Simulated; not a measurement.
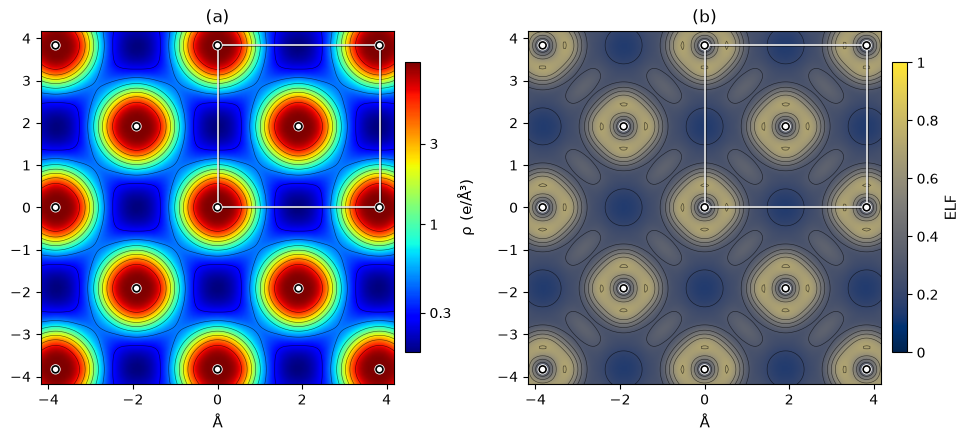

Figure. Ir. (a) valence charge density (pseudo); (b) electron localisation function on the (010) plane of the conventional cell. Circles mark the nuclei in the plane (Ir).

Space group Fm-3m.

These are results of DFT PBE, spin-orbit coupling, plane waves, PAW, not measurements.

The density is the valence pseudo-density of a PAW calculation; it isn't the true density close to the nuclei.

```xyz
4
Lattice="3.8312 0.0000 0.0000 0.0000 3.8312 0.0000 0.0000 0.0000 3.8312" Properties=species:S:1:pos:R:3 pbc="T T T"
Ir    0.0000    0.0000    0.0000
Ir    1.9156    1.9156    0.0000
Ir    1.9156    0.0000    1.9156
Ir    0.0000    1.9156    1.9156
```

**What do the fields say about this system?**

- The plane passes through Ir nuclei.
- Ir–Ir (2.71 Å): ρ at the midpoint is about 0.45 e/Å³; the ELF is about 0.35 at the midpoint.
- Between the atoms the lowest density in this plane is 0.17 e/Å³.
- The features right at Ir lie inside the PAW spheres, where the map follows smoothed inner orbitals and isn't to be read closely.

**Metal or insulator at this level of theory?**

It is gapless in this calculation (a metal or semimetal).

Cost: the PBE single point with spin-orbit coupling behind this took 70 s (wall time) on 4 threads of Arm Neoverse V1, with a peak memory of 2 GiB. Launch command: `dft run input.yaml --threads 4 --pin off --max-ram 12288MiB --backend cpu --events-out ev --progress --plain --runs-dir out`. The host was shared, and the program was a development build.
